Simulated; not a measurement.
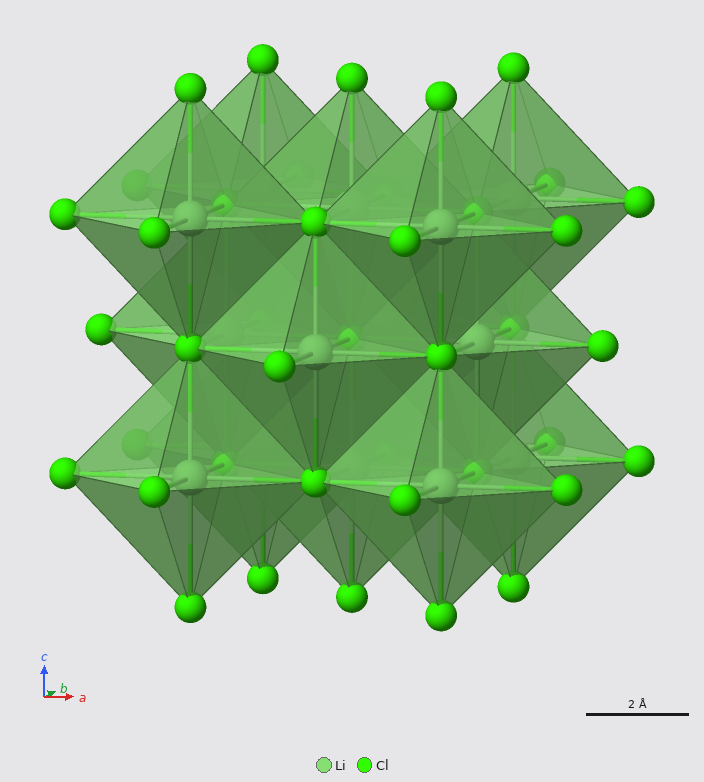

*The structure as given in the input (polyhedral view of the cell 4 times as large as that of the calculation, set on its symmetry axes, seen slightly off an axis; polyhedra are completed across the faces of the cell).*

**Single-point calculation, with input and output: LiCl**

LiCl (Fm-3m, 2 atoms in the cell), computed with DFT PBE, scalar-relativistic, plane waves, PAW, no spin polarisation.

The structure derives from an entry of the Crystallography Open Database. It belongs to a series of runs on one base structure; here: volume 17.078 Å³/atom.

**The program's output**
```
Engine: dft, aarch64-unknown-linux-gnu
Pseudopotentials: kind: paw
Pseudopotential: Li, paw, valence charge 3, recommended cutoff 420 eV (normal), Li.paw
Pseudopotential: Cl, paw, valence charge 7, recommended cutoff 420 eV (normal), Cl.paw
Functional definition: PBE
  parameter kappa = 0.804
  parameter beta = 0.06672455060314922
  exchange = pbe_x(kappa = kappa, mu = beta*pi^2/3)
  correlation = pbe_c(beta = beta)
Crystal: 2 atoms, lattice volume = 34.156 Å³
Basis set: ecut = 420 eV, 645 PW (Γ), exchange–correlation on 50×50×50 points (8 copies of the dense FFT grid, shifted against one another)
Bands: 9, of which v1, the nominal top of the filled ones, is band 5 counted from 1 (4 counted from 0)
Symmetry: 48 space group operations
Space group: Fm-3m (ITA 225), of the structure as read, at distance tolerance 3.2e-5 Å
k-points: 72 of 1728
Non-local potential: Li, projectors of the file, l = 0: 3, l = 1: 2, l = 2: 1
Non-local potential: Cl, projectors of the file, l = 0: 2, l = 1: 2, l = 2: 2
PAW form: soft (Blöchl's): semilocal exchange-correlation on the pseudo side does not see the compensation charge
PAW one-centre angular grid: Li, 110 points (default); XC on 64 Gauss nodes
PAW one-centre angular grid: Cl, 110 points (default); XC on 64 Gauss nodes
Initial density: superposition of atomic densities (neutral atoms: chi_scale 0, normalization atom), corrected by the library's trained network
Initial wavefunctions: pseudopotential atomic-orbital guess
Functional: x = pbe(κ = 0.804, μ = 0.2195149727645171), c = pbe(β = 0.06672455060314922)
SCF iter   1: F=—  HF=-1287.834010 eV  |F-HF|=—  |Δ(HF+E_count)|=         —  Δρ=2.20e-4  dr2=1.46e-5  ethr=1.77e-3  ⟨swp⟩=6.6  Hψ=4636  notcnv=0
preconditioner: auto → none  [insulator: Δε(μ)=6.260 eV  Ē_g=14.061 eV  σ=0.050 eV  W_gap=1.00  n_scr=8 (ndim 8)  ℏωp=18.0 eV  f_vac=0.000  D(μ)=0.00/eV (n_scr^D=0)  ε∞_Penn≈2.6]
SCF iter   2: F=—  HF=-1287.833919 eV  |F-HF|=—  |Δ(HF+E_count)|=   9.12e-5  Δρ=1.94e-4  dr2=1.89e-5  ethr=1.46e-7  ⟨swp⟩=2.8  Hψ=1690  notcnv=0
SCF iter   3: F=—  HF=-1287.833902 eV  |F-HF|=—  |Δ(HF+E_count)|=   1.72e-5  Δρ=6.74e-5  dr2=1.01e-6  ethr=1.46e-7  ⟨swp⟩=2.0  Hψ=914  notcnv=0
SCF iter   4: F=—  HF=-1287.833900 eV  |F-HF|=—  |Δ(HF+E_count)|=   1.66e-6  Δρ=3.31e-5  dr2=3.34e-7  ethr=1.01e-8  ⟨swp⟩=2.0  Hψ=886  notcnv=0
SCF iter   5: F=—  HF=-1287.833900 eV  |F-HF|=—  |Δ(HF+E_count)|=   2.27e-7  Δρ=1.56e-5  dr2=1.07e-7  ethr=3.34e-9  ⟨swp⟩=2.0  Hψ=748  notcnv=0
SCF iter   6: F=-1287.833900 eV  HF=-1287.833900 eV  |F-HF|=4.03e-9  |Δ(HF+E_count)|=   4.32e-8  Δρ=3.29e-6  dr2=5.31e-9  ethr=1.00e-9  ⟨swp⟩=4.2  Hψ=2011  notcnv=0
SCF 1 converged in 6 iterations: F = -1287.833900 eV  dr2 = 5.31e-9
  greatest PAW one-centre occupation: 1.000 electrons in one spin orbital (limit 2), on the Li atom at site 0 (counted from 0), in its partial waves of l = 0
SCF converged after 6 iterations
Free energy (F): -1287.833900 eV
Harris-Foulkes:  -1287.833900 eV  (|F-HF|=4.03e-9)
Internal energy: -1287.833900 eV  (E = F + TS)
E sigma→0 (E₀):  -1287.833900 eV
Fermi energy:    4.731838 eV
--- Per-component energies (eV) ---
  E_band       = -104.130275
  E_kinetic    = 183.612418
  E_local      = -327.484590  (includes V_loc(G=0)·N_el)
  E_nonlocal   = -4.753153
  E_hartree    = 95.546376
  E_xc         = -118.617166
  E_vxc        = -136.855246  (∫ρ·V_xc dr)
  E_paw        = -680.420877  (= ΣΔE_a)
  E_vpaw       = -9.741633  (= ΣTr[D̂ρ^β])
  E_aug_tail   = 0.000097  (compensation charges beyond the density's cutoff)
  E_ewald      = -435.717004
  E_smearing   = -0.000000  (= −TS)
  E_closure    = -0.000000  (closes the sum)
  Σ components = -1287.833900   (vs F -1287.833900, Δ=0.00e0)
--- Forces (eV/Å), atoms counted from 1 ---
  atom   1  Li    -0.00000000     0.00000000     0.00000000
  atom   2  Cl     0.00000000    -0.00000000    -0.00000000
  max |Σ_I F_I| component: 4.52e-30 eV/Å
--- Stress (GPa, compression-positive) ---
       -0.000028      -0.000000      -0.000000
       -0.000000      -0.000028      -0.000000
        0.000000       0.000000      -0.000028
  P = ⅓ Tr σ = -0.0000 GPa (-0.000 kbar)
--- Band table (eV; the first three rows and the last of 72) ---
  k-point 0: bands = ["-41.9258", "-11.7546", "1.6005", "1.6005", "1.6005", "7.8595", "13.3831", "13.3831", "13.3831"]
  k-point 1: bands = ["-41.9256", "-11.7212", "1.3543", "1.5819", "1.5819", "8.0900", "12.9624", "13.4127", "13.4127"]
  k-point 2: bands = ["-41.9251", "-11.6276", "0.7547", "1.5327", "1.5327", "8.5511", "12.4110", "12.9830", "12.9830"]
  k-point 71: bands = ["-41.9224", "-10.9736", "-0.4748", "-0.4748", "0.5604", "11.0376", "11.6705", "11.9484", "11.9484"]
```

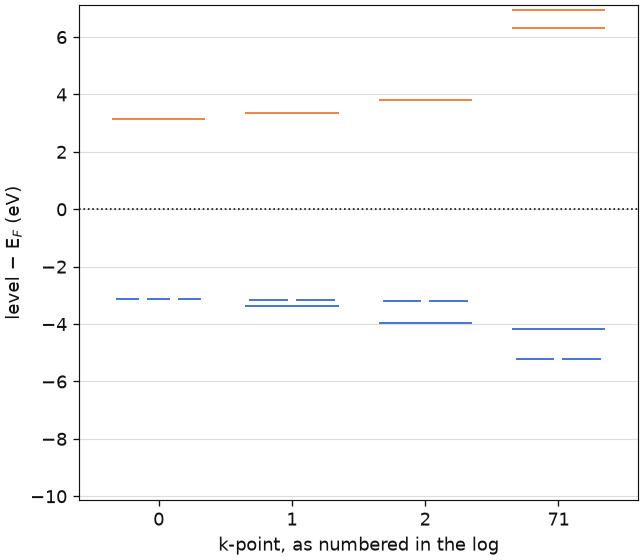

*Kohn–Sham levels near the Fermi level (dotted) at the few k-points that the log prints; levels within 0.02 eV of each other stand side by side.*

Among these points the highest filled and lowest empty levels are 6.26 eV apart, which is the gap on the mesh.

This output came from the following input.

**Input**
```yaml
crystal:
  lattice:
    - [0.0, 2.5752017408, 2.5752017408]
    - [2.5752017408, 0.0, 2.5752017408]
    - [2.5752017408, 2.5752017408, 0.0]
  atoms:
    - { symbol: Li, position: [0.0, 0.0, 0.0] }
    - { symbol: Cl, position: [0.5, 0.5, 0.5] }
basis:
  ecutwfc: 420
  ecutrho_ratio: 4
kpoints:
  mp_grid: { grid: [12, 12, 12] }
hamiltonian:
  xc: pbe
scf:
  occupations: { method: gaussian, width: 0.05 }
output:
  forces: true
  stress: true
  eigenvalues: true
```

Launched with:
```bash
dft run input.yaml --threads 8 --pin off --max-ram 15360MiB --backend cpu --events-out ev --progress --plain --runs-dir out
```

**Summary**

```csv
quantity,value
outcome,converged
space group (tolerance 0.01 Å),Fm-3m (225)
electrons treated,10
free energy,−1287.8339 eV
Fermi energy,4.732 eV
gap on the k-point mesh,6.26 eV
pressure,0.00 GPa
largest force (length of the vector),under 0.001 eV/Å
hardware,"8 threads of Arm Neoverse V1, 24 GiB of memory available, shared host"
peak memory,0.31 GiB
```

Run time: the PBE single point behind this (2 atoms in its input) needed 0.35 s (wall time) on 8 threads of Arm Neoverse V1. The machine was shared, so the time is rough. The program was a development build.
